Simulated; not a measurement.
# C2H12BNOSi: a spread of methods and bases

How do the results and run time of C2H12BNOSi respond when the settings are drawn wide?

The runs use an electronic-structure code, Gaussian basis; the settings change from run to run.

1 further run of the same task is left out (it didn't finish). Runs told in other sessions of the task aren't counted.

**1. The relaxed structure**

An earlier PBE0-D4 in a triple-zeta def2 set relaxation fixed the geometry.

SMILES `C[B-](C)(O)[NH2+][SiH3]`, 18 atoms, charge 0, spin multiplicity 1.

Atoms are counted from 1 here; the program's logs count them from 0.

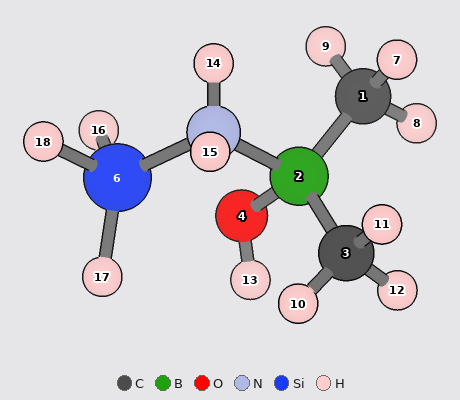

The structure; carbon dark grey, boron green, oxygen red, nitrogen light blue, silicon blue, hydrogen pink; atoms are numbered from 1 in the order of the file.

**2. CAM-B3LYP/6-31G***

Options: atoms shaken by 0.03 Å, D4 dispersion.

in.yaml reads:

```yaml
crystal:
  periodic: [false, false, false]
  atoms:
    - {symbol: C, position_ang: [0.441614, -1.903534, 0.387783]}
    - {symbol: B, position_ang: [0.428889, -0.316528, 0.018330]}
    - {symbol: C, position_ang: [1.419262, 0.149055, -1.181020]}
    - {symbol: O, position_ang: [0.505595, 0.538963, 1.182181]}
    - {symbol: N, position_ang: [-1.067374, 0.122740, -0.438651]}
    - {symbol: Si, position_ang: [-1.387555, 1.451310, 0.749984]}
    - {symbol: H, position_ang: [0.260460, -2.625641, -0.489041]}
    - {symbol: H, position_ang: [1.405143, -2.204111, 0.790563]}
    - {symbol: H, position_ang: [-0.235790, -2.214138, 1.162342]}
    - {symbol: H, position_ang: [1.311461, 1.126961, -1.445651]}
    - {symbol: H, position_ang: [1.325414, -0.478592, -2.090045]}
    - {symbol: H, position_ang: [2.515113, -0.059749, -0.904482]}
    - {symbol: H, position_ang: [1.282958, 1.099177, 1.142083]}
    - {symbol: H, position_ang: [-1.781720, -0.671689, -0.342103]}
    - {symbol: H, position_ang: [-1.184290, 0.428642, -1.431297]}
    - {symbol: H, position_ang: [-1.803113, 1.001142, 2.132380]}
    - {symbol: H, position_ang: [-0.628485, 2.663201, 0.605039]}
    - {symbol: H, position_ang: [-2.771780, 1.817541, 0.217271]}
basis:
  gaussian: {orbitals: "6-31G*"}
hamiltonian: {xc: {name: CAM-B3LYP}, dispersion: d4}
output: {forces: true}
```

The run is started by

```bash
dft run in.yaml --threads 4 --pin off --events-out ev --progress --plain --max-ram 11315MiB
```

Output, cut to the lines that bear on the results:

```text
Functional definition: CAM-B3LYP
  name "CAM-B3LYP"
  cite "Yanai, Tew & Handy, Chem. Phys. Lett. 393, 51 (2004) doi:10.1016/j.cplett.2004.06.011"
  cite "Iikura, Tsuneda, Yanai & Hirao, J. Chem. Phys. 115, 3540 (2001) doi:10.1063/1.1383587"
  cite "Becke, Phys. Rev. A 38, 3098 (1988) doi:10.1103/PhysRevA.38.3098"
  cite "Lee, Yang & Parr, Phys. Rev. B 37, 785 (1988) doi:10.1103/PhysRevB.37.785"
  cite "Vosko, Wilk & Nusair, Can. J. Phys. 58, 1200 (1980) doi:10.1139/p80-159"
[...]
  # Exact exchange under (alpha + beta erf(omega r))/r, Becke's under what is left of 1/r.
[...]
1237 factors; integrals over basis functions are off by at most 1.1e-3 eV
458 factors; integrals over basis functions are off by at most 5.9e-6 eV
[...]
mean field -14358.61207756 eV, -527.6692612334 hartree, gradient 4.0e-5 eV, S^2 0.000000; 0 other end points of the search recorded, 0 dependent functions left out
[...]
reference -14358.61220717 eV, -527.6692659967 hartree; 29, 29 occupied and 89, 89 virtual orbitals, 1237 factors
Total energy: -14358.97615743 eV, -527.6826409221 hartree
Atom 0 at     0.441614    -1.903534     0.387783 Å, force     0.204778    -0.638091    -1.503561 eV/Å
Atom 1 at     0.428889    -0.316528     0.018330 Å, force     0.315559    -1.502267    -1.609016 eV/Å
Atom 2 at     1.419262     0.149055    -1.181020 Å, force     1.873871    -4.097636     1.039496 eV/Å
Atom 3 at     0.505595     0.538963     1.182181 Å, force     0.008332     0.563787     1.174441 eV/Å
Atom 4 at    -1.067374     0.122740    -0.438651 Å, force    -1.782721    -1.700527    -1.278598 eV/Å
Atom 5 at    -1.387555     1.451310     0.749984 Å, force    -1.600725    -0.369519     1.116961 eV/Å
Atom 6 at     0.260460    -2.625641    -0.489041 Å, force     0.180254     1.111637     0.940185 eV/Å
Atom 7 at     1.405143    -2.204111     0.790563 Å, force     0.497343     0.064405    -0.015830 eV/Å
Atom 8 at    -0.235790    -2.214138     1.162342 Å, force    -0.808667     0.039577     0.550553 eV/Å
Atom 9 at     1.311461     1.126961    -1.445651 Å, force    -0.162935     3.171527    -0.871258 eV/Å
Atom 10 at     1.325414    -0.478592    -2.090045 Å, force    -0.337206     0.272537     0.246802 eV/Å
Atom 11 at     2.515113    -0.059749    -0.904482 Å, force    -1.297979     0.603099    -0.139207 eV/Å
Atom 12 at     1.282958     1.099177     1.142083 Å, force     0.249378     0.270517     0.088793 eV/Å
Atom 13 at    -1.781720    -0.671689    -0.342103 Å, force     1.222954     1.404437     0.001164 eV/Å
Atom 14 at    -1.184290     0.428642    -1.431297 Å, force     0.292918    -0.187236     0.956807 eV/Å
Atom 15 at    -1.803113     1.001142     2.132380 Å, force     0.371857     0.149975    -0.537575 eV/Å
Atom 16 at    -0.628485     2.663201     0.605039 Å, force     0.434554     0.706780    -0.153800 eV/Å
Atom 17 at    -2.771780     1.817541     0.217271 Å, force     0.338438     0.136999    -0.006357 eV/Å
Dipole moment:    -0.149820     0.149155    -0.315654 e Å
```

Run time: 2.9 s. Hardware: 4 threads of Arm Neoverse V1, shared host.

Largest force 4.624 eV/Å, dipole 1.82 D.

**3. B3LYP/def2-mTZVP**

Options: D3(BJ) with three-body dispersion.

in.yaml reads:

```yaml
crystal:
  periodic: [false, false, false]
  atoms:
    - {symbol: C, position_ang: [0.436657, -1.907284, 0.363758]}
    - {symbol: B, position_ang: [0.425687, -0.355540, -0.029840]}
    - {symbol: C, position_ang: [1.452023, 0.110831, -1.171880]}
    - {symbol: O, position_ang: [0.486822, 0.528883, 1.198039]}
    - {symbol: N, position_ang: [-1.093085, 0.084244, -0.453633]}
    - {symbol: Si, position_ang: [-1.413702, 1.424104, 0.770170]}
    - {symbol: H, position_ang: [0.232403, -2.558705, -0.493748]}
    - {symbol: H, position_ang: [1.415062, -2.200939, 0.755991]}
    - {symbol: H, position_ang: [-0.295506, -2.146319, 1.145009]}
    - {symbol: H, position_ang: [1.353247, 1.172066, -1.438065]}
    - {symbol: H, position_ang: [1.331854, -0.466764, -2.094757]}
    - {symbol: H, position_ang: [2.488567, -0.040068, -0.851501]}
    - {symbol: H, position_ang: [1.231915, 1.131854, 1.181268]}
    - {symbol: H, position_ang: [-1.769326, -0.668210, -0.359269]}
    - {symbol: H, position_ang: [-1.176033, 0.426676, -1.405874]}
    - {symbol: H, position_ang: [-1.761801, 0.965678, 2.130573]}
    - {symbol: H, position_ang: [-0.625988, 2.665959, 0.584396]}
    - {symbol: H, position_ang: [-2.756292, 1.844835, 0.221264]}
basis:
  gaussian: {orbitals: def2-mTZVP}
hamiltonian: {xc: {name: B3LYP}, dispersion: d3bjatm}
output: {forces: true}
```

The command is unchanged.

Output, cut to the lines that bear on the results:

```text
Functional definition: B3LYP
  name "B3LYP"
  cite "Stephens, Devlin, Chabalowski & Frisch, J. Phys. Chem. 98, 11623 (1994) doi:10.1021/j100096a001"
  cite "Becke, Phys. Rev. A 38, 3098 (1988) doi:10.1103/PhysRevA.38.3098"
  cite "Lee, Yang & Parr, Phys. Rev. B 37, 785 (1988) doi:10.1103/PhysRevB.37.785"
  cite "Vosko, Wilk & Nusair, Can. J. Phys. 58, 1200 (1980) doi:10.1139/p80-159"
[...]
1508 factors; integrals over basis functions are off by at most 1.2e-3 eV
[...]
mean field -14366.02297037 eV, -527.9416065208 hartree, gradient 4.0e-5 eV, S^2 0.000000; 0 other end points of the search recorded, 0 dependent functions left out
[...]
reference -14366.02330626 eV, -527.9416188647 hartree; 29, 29 occupied and 129, 129 virtual orbitals, 1508 factors
Total energy: -14366.76843980 eV, -527.9690020173 hartree
[...]
Atom 8 at    -0.295506    -2.146319     1.145009 Å, force     0.009749    -0.023135    -0.002900 eV/Å
Atom 9 at     1.353247     1.172066    -1.438065 Å, force     0.018312    -0.008766    -0.014636 eV/Å
Atom 10 at     1.331854    -0.466764    -2.094757 Å, force     0.014722     0.019309    -0.003474 eV/Å
Atom 11 at     2.488567    -0.040068    -0.851501 Å, force     0.000742     0.014067    -0.030533 eV/Å
Atom 12 at     1.231915     1.131854     1.181268 Å, force     0.210933     0.211523     0.001508 eV/Å
Atom 13 at    -1.769326    -0.668210    -0.359269 Å, force    -0.090500    -0.090315    -0.033469 eV/Å
Atom 14 at    -1.176033     0.426676    -1.405874 Å, force    -0.032921     0.010489    -0.129930 eV/Å
Atom 15 at    -1.761801     0.965678     2.130573 Å, force    -0.001107     0.021021    -0.066721 eV/Å
Atom 16 at    -0.625988     2.665959     0.584396 Å, force    -0.032515    -0.056943     0.007757 eV/Å
Atom 17 at    -2.756292     1.844835     0.221264 Å, force     0.024464    -0.009677     0.017918 eV/Å
Dipole moment:    -0.178646     0.094412    -0.302858 e Å
```

Wall time 3.7 s (4 threads of Arm Neoverse V1, shared host).

Largest force 0.495 eV/Å, dipole 1.75 D.

**4. wB97/def2-TZVP**

Options: atoms shaken by 0.03 Å.

in.yaml reads:

```yaml
crystal:
  periodic: [false, false, false]
  atoms:
    - {symbol: C, position_ang: [0.408094, -1.915902, 0.360139]}
    - {symbol: B, position_ang: [0.390277, -0.401525, -0.062900]}
    - {symbol: C, position_ang: [1.498137, 0.106489, -1.144219]}
    - {symbol: O, position_ang: [0.506046, 0.551431, 1.149407]}
    - {symbol: N, position_ang: [-1.120844, 0.098300, -0.421049]}
    - {symbol: Si, position_ang: [-1.414328, 1.424484, 0.798749]}
    - {symbol: H, position_ang: [0.247549, -2.528898, -0.523657]}
    - {symbol: H, position_ang: [1.415722, -2.222855, 0.739690]}
    - {symbol: H, position_ang: [-0.257365, -2.095183, 1.144294]}
    - {symbol: H, position_ang: [1.348707, 1.163355, -1.409025]}
    - {symbol: H, position_ang: [1.326260, -0.455563, -2.110974]}
    - {symbol: H, position_ang: [2.494975, -0.033402, -0.909275]}
    - {symbol: H, position_ang: [1.189650, 1.132980, 1.143153]}
    - {symbol: H, position_ang: [-1.770541, -0.617150, -0.361543]}
    - {symbol: H, position_ang: [-1.223515, 0.393455, -1.399077]}
    - {symbol: H, position_ang: [-1.771258, 1.003238, 2.131482]}
    - {symbol: H, position_ang: [-0.619059, 2.639306, 0.568514]}
    - {symbol: H, position_ang: [-2.727566, 1.825958, 0.185837]}
basis:
  gaussian: {orbitals: def2-TZVP}
hamiltonian: {xc: {name: wB97}}
output: {forces: true}
```

Same command.

Output, cut to the lines that bear on the results:

```text
Functional definition: wB97
  name "wB97"
  cite "Chai & Head-Gordon, J. Chem. Phys. 128, 084106 (2008) doi:10.1063/1.2834918"
  cite "Becke, J. Chem. Phys. 107, 8554 (1997) doi:10.1063/1.475007"
[...]
  # The coefficients of nought are those of the uniform gas.
[...]
      + integral(e_c_pw_opposite_spin*poly(b97_u_opposite, 1, cos1, cos2, cos3, cos4))
1615 factors; their error is unknown
616 factors; integrals over basis functions are off by at most 1.8e-5 eV
[...]
mean field -14364.05075109 eV, -527.8691287992 hartree, gradient 3.1e-5 eV, S^2 0.000000; 0 other end points of the search recorded, 0 dependent functions left out
[...]
reference -14364.05073762 eV, -527.8691283041 hartree; 29, 29 occupied and 235, 235 virtual orbitals, 1615 factors
Total energy: -14364.05073762 eV, -527.8691283041 hartree
[...]
Atom 8 at    -0.257365    -2.095183     1.144294 Å, force    -1.464379    -0.691077     1.237349 eV/Å
Atom 9 at     1.348707     1.163355    -1.409025 Å, force     0.083027     0.027450     0.083784 eV/Å
Atom 10 at     1.326260    -0.455563    -2.110974 Å, force     0.290604     0.475956     0.719581 eV/Å
Atom 11 at     2.494975    -0.033402    -0.909275 Å, force     2.177822    -0.398191     0.850553 eV/Å
Atom 12 at     1.189650     1.132980     1.143153 Å, force     3.137227     2.462411    -0.143546 eV/Å
Atom 13 at    -1.770541    -0.617150    -0.361543 Å, force    -1.680266    -1.916686     0.476503 eV/Å
Atom 14 at    -1.223515     0.393455    -1.399077 Å, force     0.183018     0.292866     0.464120 eV/Å
Atom 15 at    -1.771258     1.003238     2.131482 Å, force    -0.104447    -0.211042     0.560381 eV/Å
Atom 16 at    -0.619059     2.639306     0.568514 Å, force     0.019336     0.216828     0.065301 eV/Å
Atom 17 at    -2.727566     1.825958     0.185837 Å, force    -0.178155     0.099852     0.161824 eV/Å
Dipole moment:    -0.216294     0.045787    -0.288453 e Å
```

Wall time 13 s (4 threads of Arm Neoverse V1, shared host).

Largest force 4.434 eV/Å, dipole 1.75 D.

**5. r2SCAN0/STO-3G**

in.yaml reads:

```yaml
crystal:
  periodic: [false, false, false]
  atoms:
    - {symbol: C, position_ang: [0.436657, -1.907284, 0.363758]}
    - {symbol: B, position_ang: [0.425687, -0.355540, -0.029840]}
    - {symbol: C, position_ang: [1.452023, 0.110831, -1.171880]}
    - {symbol: O, position_ang: [0.486822, 0.528883, 1.198039]}
    - {symbol: N, position_ang: [-1.093085, 0.084244, -0.453633]}
    - {symbol: Si, position_ang: [-1.413702, 1.424104, 0.770170]}
    - {symbol: H, position_ang: [0.232403, -2.558705, -0.493748]}
    - {symbol: H, position_ang: [1.415062, -2.200939, 0.755991]}
    - {symbol: H, position_ang: [-0.295506, -2.146319, 1.145009]}
    - {symbol: H, position_ang: [1.353247, 1.172066, -1.438065]}
    - {symbol: H, position_ang: [1.331854, -0.466764, -2.094757]}
    - {symbol: H, position_ang: [2.488567, -0.040068, -0.851501]}
    - {symbol: H, position_ang: [1.231915, 1.131854, 1.181268]}
    - {symbol: H, position_ang: [-1.769326, -0.668210, -0.359269]}
    - {symbol: H, position_ang: [-1.176033, 0.426676, -1.405874]}
    - {symbol: H, position_ang: [-1.761801, 0.965678, 2.130573]}
    - {symbol: H, position_ang: [-0.625988, 2.665959, 0.584396]}
    - {symbol: H, position_ang: [-2.756292, 1.844835, 0.221264]}
basis:
  gaussian: {orbitals: STO-3G}
hamiltonian: {xc: {name: r2SCAN0}}
output: {forces: true}
```

Launched as before.

Output, cut to the lines that bear on the results:

```text
Functional definition: r2SCAN0
  name "r2SCAN0"
  cite "Bursch, Neugebauer, Ehlert & Grimme, J. Chem. Phys. 156, 134105 (2022) doi:10.1063/5.0086040"
  cite "Furness, Kaplan, Ning, Perdew & Sun, J. Phys. Chem. Lett. 11, 8208 (2020) doi:10.1021/acs.jpclett.0c02405"
  cite "Furness, Kaplan, Ning, Perdew & Sun, J. Phys. Chem. Lett. 11, 9248 (2020) doi:10.1021/acs.jpclett.0c03077"
  parent r2scan
[...]
623 factors; integrals over basis functions are off by at most 8.9e-5 eV
[...]
mean field -14186.07006222 eV, -521.3284591228 hartree, gradient 4.7e-5 eV, S^2 0.000000; 0 other end points of the search recorded, 0 dependent functions left out
[...]
reference -14186.07006850 eV, -521.3284593537 hartree; 29, 29 occupied and 17, 17 virtual orbitals, 623 factors
Total energy: -14186.07006850 eV, -521.3284593537 hartree
[...]
Atom 8 at    -0.295506    -2.146319     1.145009 Å, force     0.072796     0.037816    -0.143687 eV/Å
Atom 9 at     1.353247     1.172066    -1.438065 Å, force    -0.018578    -0.175697     0.060588 eV/Å
Atom 10 at     1.331854    -0.466764    -2.094757 Å, force    -0.014989     0.087223     0.093706 eV/Å
Atom 11 at     2.488567    -0.040068    -0.851501 Å, force    -0.128264     0.024705    -0.010878 eV/Å
Atom 12 at     1.231915     1.131854     1.181268 Å, force     2.082579     1.537771    -0.458069 eV/Å
Atom 13 at    -1.769326    -0.668210    -0.359269 Å, force    -0.854453    -1.043732     0.015536 eV/Å
Atom 14 at    -1.176033     0.426676    -1.405874 Å, force    -0.099820     0.337014    -1.347228 eV/Å
Atom 15 at    -1.761801     0.965678     2.130573 Å, force     0.210839     0.386255    -0.846090 eV/Å
Atom 16 at    -0.625988     2.665959     0.584396 Å, force    -0.540578    -0.824753     0.211809 eV/Å
Atom 17 at    -2.756292     1.844835     0.221264 Å, force     1.238235    -0.517682     0.387704 eV/Å
Dipole moment:    -0.382163     0.236229    -0.260701 e Å
```

Run time: 2 s. Hardware: 4 threads of Arm Neoverse V1, shared host.

Largest force 3.924 eV/Å, dipole 2.49 D.

(Continued in part 2 of 2.)
